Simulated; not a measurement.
**BF₂H₄NSi: a spread of methods and bases**

How do the results and run time of BF₂H₄NSi respond when the settings are drawn wide?

Computed with an electronic-structure code, Gaussian basis. Level: the settings change from run to run.

### Step 1. The geometry

An earlier PBE0-D4 in a triple-zeta def2 set relaxation fixed the geometry.

SMILES `FB(F)N[SiH3]`, 9 atoms, charge 0, spin multiplicity 1.

Atoms are counted from 1 here; the program's logs count them from 0.

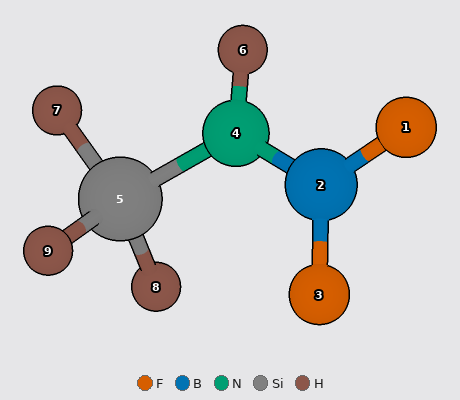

The structure; fluorine orange, boron blue, nitrogen teal, silicon grey, hydrogen brown; atoms are numbered from 1 in the order of the file.

As a file:

```xyz
9

F     2.66500   -0.71809    0.14293
B     1.33931   -0.77821    0.10278
F     0.77811   -1.98187    0.17643
N     0.54332    0.37012   -0.01265
Si   -1.20012    0.42562   -0.07589
H     1.03708    1.24795   -0.06125
H    -1.56523    1.85330   -0.24946
H    -1.71195   -0.36963   -1.21842
H    -1.79703   -0.09548    1.17843
```

### Step 2. revPBE0/cc-pVTZ

Options: charge +1, multiplicity 2, D4 dispersion.

in.yaml reads:

```yaml
crystal:
  periodic: [false, false, false]
  atoms:
    - {symbol: F, position_ang: [2.665002, -0.718089, 0.142930]}
    - {symbol: B, position_ang: [1.339313, -0.778213, 0.102778]}
    - {symbol: F, position_ang: [0.778106, -1.981870, 0.176433]}
    - {symbol: N, position_ang: [0.543318, 0.370115, -0.012653]}
    - {symbol: Si, position_ang: [-1.200119, 0.425625, -0.075891]}
    - {symbol: H, position_ang: [1.037082, 1.247948, -0.061247]}
    - {symbol: H, position_ang: [-1.565226, 1.853297, -0.249459]}
    - {symbol: H, position_ang: [-1.711949, -0.369630, -1.218423]}
    - {symbol: H, position_ang: [-1.797029, -0.095482, 1.178433]}
basis:
  gaussian: {orbitals: cc-pVTZ}
total_charge: 1
magnetization: {spin_polarized: true, initial_magnetization: 1}
hamiltonian: {xc: {name: revPBE0}, dispersion: d4}
```

Run with:

```
$ dft run in.yaml --threads 2 --pin off --events-out ev --progress --plain --max-ram 4352MiB
```

Standard output:

```text
Functional definition: revPBE0
  name "revPBE0"
  cite "Zhang & Yang, Phys. Rev. Lett. 80, 890 (1998) doi:10.1103/PhysRevLett.80.890"
  cite "Adamo & Barone, J. Chem. Phys. 110, 6158 (1999) doi:10.1063/1.478522"
  cite "Perdew, Burke & Ernzerhof, Phys. Rev. Lett. 77, 3865 (1996) doi:10.1103/PhysRevLett.77.3865"
  parameter a = 0.25
  parameter kappa = 1.245
  parameter beta = 0.06672455060314922
  exchange = (1 - a)*pbe_x(kappa = kappa, mu = beta*pi^2/3) + a*exact_x
  correlation = pbe_c(beta = beta)
1206 factors; their error is unknown
mean field evaluation 1: about -15520.1459 eV, gradient 6.6e1 eV
mean field evaluation 2: about -15496.7540 eV, gradient 9.6e1 eV
mean field evaluation 4: about -15534.1655 eV, gradient 1.5e1 eV
mean field evaluation 8: about -15535.2069 eV, gradient 3.0e-1 eV
mean field evaluation 16: about -15535.2400 eV, gradient 7.0e-4 eV
mean field -15535.24003224 eV, -570.9095410209 hartree, gradient 8.0e-6 eV, S^2 0.759539; 2 other end points of the search recorded, 0 dependent functions left out
reference -15535.24007117 eV, -570.9095424516 hartree; 24, 23 occupied and 186, 187 virtual orbitals, 1206 factors
Total energy: -15535.58218513 eV, -570.9221149077 hartree
```

It took 8 s on 2 threads of Arm Neoverse V2, shared host; peak memory 0.59 GiB.

⟨S²⟩ 0.760.

### Step 3. B2PLYP/aug-pcseg-2

Set apart from the defaults: multiplicity 3, a point charge of 2.00 e beside it.

Edit in.yaml of step 2 so:

```diff
@@ -13,5 +13,4 @@
 basis:
-  gaussian: {orbitals: cc-pVTZ}
-total_charge: 1
-magnetization: {spin_polarized: true, initial_magnetization: 1}
-hamiltonian: {xc: {name: revPBE0}, dispersion: d4}
+  gaussian: {orbitals: aug-pcseg-2, point_charges: [{charge: 2.00, position_ang: [5.585, -0.574, -0.559]}]}
+magnetization: {spin_polarized: true, initial_magnetization: 2}
+hamiltonian: {xc: {name: B2PLYP}}
```

Launched as before.

Standard output (excerpt; [...] marks lines left out):

```text
Functional definition: B2PLYP
  name "B2PLYP"
  cite "Grimme, J. Chem. Phys. 124, 034108 (2006) doi:10.1063/1.2148954"
  cite "Becke, Phys. Rev. A 38, 3098 (1988) doi:10.1103/PhysRevA.38.3098"
  cite "Lee, Yang & Parr, Phys. Rev. B 37, 785 (1988) doi:10.1103/PhysRevB.37.785"
[...]
2059 factors; integrals over basis functions are off by at most 1.0e-3 eV
[...]
a density is far from that of the atoms, so the factors are made again for it
2246 factors; integrals over basis functions are off by at most 9.8e-4 eV
[...]
mean field -15542.09002909 eV, -571.1612737621 hartree, gradient 5.2e-6 eV, S^2 2.017976; 3 other end points of the search recorded, 0 dependent functions left out
9 core orbitals not correlated: weight in the atoms' cores, before any rotation towards them, 1.000 or more for the frozen orbitals, at most 0.000 for the correlated occupied ones
reference -15542.09042911 eV, -571.1612884626 hartree; 16, 14 occupied and 301, 303 virtual orbitals, 2246 factors
second order -28.71488037 eV of doubles, -0.00000000 eV of singles
Total energy: -15549.84344681 eV, -571.4462066079 hartree
```

Run time: 2.2 min. Hardware: 2 threads of Arm Neoverse V2, shared host; peak memory 2.1 GiB.

⟨S²⟩ 2.018.

### Step 4. RPA/cc-pVTZ

Options: unrestricted orbitals.

Edit in.yaml of step 3 so:

```diff
@@ -13,4 +13,5 @@
 basis:
-  gaussian: {orbitals: aug-pcseg-2, point_charges: [{charge: 2.00, position_ang: [5.585, -0.574, -0.559]}]}
-magnetization: {spin_polarized: true, initial_magnetization: 2}
-hamiltonian: {xc: {name: B2PLYP}}
+  gaussian: {orbitals: cc-pVTZ}
+magnetization: {spin_polarized: true, initial_magnetization: 0}
+hamiltonian: {xc: {name: HF}}
+correlation: {method: rpa}
```

The command is unchanged.

Standard output:

```text
Functional definition: HF
  name "HF"
  cite "Fock, Z. Phys. 61, 126 (1930) doi:10.1007/BF01340294"
  parent pbe
  exchange = exact_x
  correlation = 0
1246 factors; integrals over basis functions are off by at most 1.5e-3 eV
mean field evaluation 1: about -15496.2576 eV, gradient 3.0e1 eV
mean field evaluation 2: about -15496.2676 eV, gradient 3.0e1 eV
mean field evaluation 4: about -15499.6131 eV, gradient 2.1e0 eV
mean field evaluation 8: about -15499.6461 eV, gradient 7.2e-4 eV
mean field -15499.64611740 eV, -569.6014887769 hartree, gradient 2.5e-6 eV, S^2 0.000000; 0 other end points of the search recorded, 0 dependent functions left out
9 core orbitals not correlated: weight in the atoms' cores, before any rotation towards them, 1.000 or more for the frozen orbitals, at most 0.000 for the correlated occupied ones
reference -15499.64611740 eV, -569.6014887769 hartree; 15, 15 occupied and 186, 186 virtual orbitals, 1246 factors
Total energy: -15529.64406495 eV, -570.7038930161 hartree
```

Run time: 5.5 s. Hardware: 2 threads of Arm Neoverse V2, shared host; peak memory 0.51 GiB.

⟨S²⟩ 0.000.

### Step 5. BCCD(T)/def2-SVP

Set apart from the defaults: atoms shaken by 0.03 Å, density fitting with cc-pVTZ-jkfit, correlated electrons set to outside_noble_gas, high accuracy.

in.yaml reads:

```yaml
crystal:
  periodic: [false, false, false]
  atoms:
    - {symbol: F, position_ang: [2.641448, -0.692731, 0.156248]}
    - {symbol: B, position_ang: [1.302637, -0.786310, 0.097102]}
    - {symbol: F, position_ang: [0.721147, -2.020535, 0.159499]}
    - {symbol: N, position_ang: [0.552679, 0.396178, -0.002918]}
    - {symbol: Si, position_ang: [-1.239519, 0.439543, -0.007671]}
    - {symbol: H, position_ang: [1.038897, 1.286833, -0.052366]}
    - {symbol: H, position_ang: [-1.521826, 1.806615, -0.230482]}
    - {symbol: H, position_ang: [-1.723907, -0.343878, -1.232381]}
    - {symbol: H, position_ang: [-1.785694, -0.088834, 1.202446]}
basis:
  gaussian: {orbitals: def2-SVP, fitting: {mean_field: cc-pVTZ-jkfit}}
hamiltonian: {xc: {name: HF}}
correlation: {method: bccd_t, electrons: outside_noble_gas}
accuracy: high
```

The command is unchanged.

Standard output (excerpt; [...] marks lines left out):

```text
Functional definition: HF
  name "HF"
  cite "Fock, Z. Phys. 61, 126 (1930) doi:10.1007/BF01340294"
  parent pbe
[...]
557 factors; integrals over basis functions are off by at most 1.2e-1 eV
[...]
mean field -15487.47530711 eV, -569.1542197487 hartree, gradient 1.8e-8 eV, S^2 0.000000; 0 other end points of the search recorded, 0 dependent functions left out
9 core orbitals not correlated: weight in the atoms' cores, before any rotation towards them, 1.000 or more for the frozen orbitals, at most 0.000 for the correlated occupied ones
reference -15487.47530711 eV, -569.1542197487 hartree; 15, 15 occupied and 70, 70 virtual orbitals, 557 factors
second order -19.43334307 eV of doubles, -0.00000000 eV of singles
cycle   1  -19.83192700 eV  change   -4.0e-1 eV  update   9.9e-2
[...]
cycle  20  -20.36683856 eV  change    1.2e-9 eV  update   2.5e-9
perturbative correction -0.47309694 eV, -0.0173859919 hartree
Total energy: -15508.31524261 eV, -569.9200732525 hartree
```

Run time: 12 s. Hardware: 2 threads of Arm Neoverse V2, shared host; peak memory 0.53 GiB.

### Step 6. wB97/cc-pVTZ

Options: atoms shaken by 0.03 Å, density fitting with cc-pVTZ-jkfit.

in.yaml reads:

```yaml
crystal:
  periodic: [false, false, false]
  atoms:
    - {symbol: F, position_ang: [2.680273, -0.770538, 0.157090]}
    - {symbol: B, position_ang: [1.340183, -0.834698, 0.096874]}
    - {symbol: F, position_ang: [0.784882, -2.023697, 0.213474]}
    - {symbol: N, position_ang: [0.509287, 0.316013, -0.004540]}
    - {symbol: Si, position_ang: [-1.216182, 0.420218, -0.111691]}
    - {symbol: H, position_ang: [1.049910, 1.257653, -0.025710]}
    - {symbol: H, position_ang: [-1.543512, 1.899119, -0.263468]}
    - {symbol: H, position_ang: [-1.722241, -0.363492, -1.215634]}
    - {symbol: H, position_ang: [-1.812587, -0.027663, 1.126366]}
basis:
  gaussian: {orbitals: cc-pVTZ, fitting: {mean_field: cc-pVTZ-jkfit}}
hamiltonian: {xc: {name: wB97}}
output: {forces: true}
```

Launched as before.

Standard output (excerpt; [...] marks lines left out):

```text
Functional definition: wB97
  name "wB97"
  cite "Chai & Head-Gordon, J. Chem. Phys. 128, 084106 (2008) doi:10.1063/1.2834918"
  cite "Becke, J. Chem. Phys. 107, 8554 (1997) doi:10.1063/1.475007"
[...]
  # The coefficients of nought are those of the uniform gas.
[...]
      + integral(e_c_pw_opposite_spin*poly(b97_u_opposite, 1, cos1, cos2, cos3, cos4))
557 factors; integrals over basis functions are off by at most 8.4e-1 eV
557 factors; integrals over basis functions are off by at most 7.9e-6 eV
[...]
mean field -15549.44487685 eV, -571.4315594320 hartree, gradient 6.5e-5 eV, S^2 0.000000; 0 other end points of the search recorded, 0 dependent functions left out
[...]
reference -15549.44486557 eV, -571.4315590173 hartree; 24, 24 occupied and 186, 186 virtual orbitals, 557 factors
Total energy: -15549.44486557 eV, -571.4315590173 hartree
Atom 0 at     2.680273    -0.770538     0.157090 Å, force    -0.217292     0.087802    -0.123694 eV/Å
Atom 1 at     1.340183    -0.834698     0.096874 Å, force     0.044736     1.187387     0.280253 eV/Å
Atom 2 at     0.784882    -2.023697     0.213474 Å, force    -0.361249    -0.964146    -0.067753 eV/Å
Atom 3 at     0.509287     0.316013    -0.004540 Å, force     2.474592     2.217928    -0.190055 eV/Å
Atom 4 at    -1.216182     0.420218    -0.111691 Å, force     0.008953     1.247388     0.143131 eV/Å
Atom 5 at     1.049910     1.257653    -0.025710 Å, force    -1.399243    -2.473443     0.016584 eV/Å
Atom 6 at    -1.543512     1.899119    -0.263468 Å, force     0.128146    -0.645072    -0.077333 eV/Å
Atom 7 at    -1.722241    -0.363492    -1.215634 Å, force    -0.278162    -0.341991    -0.580865 eV/Å
Atom 8 at    -1.812587    -0.027663     1.126366 Å, force    -0.400481    -0.315854     0.599731 eV/Å
Dipole moment:    -0.148744     0.369358    -0.069476 e Å
```

Run time: 7 s. Hardware: 2 threads of Arm Neoverse V2, shared host.

Largest force 3.329 eV/Å, dipole 1.94 D.

[end of part 1 of 2]
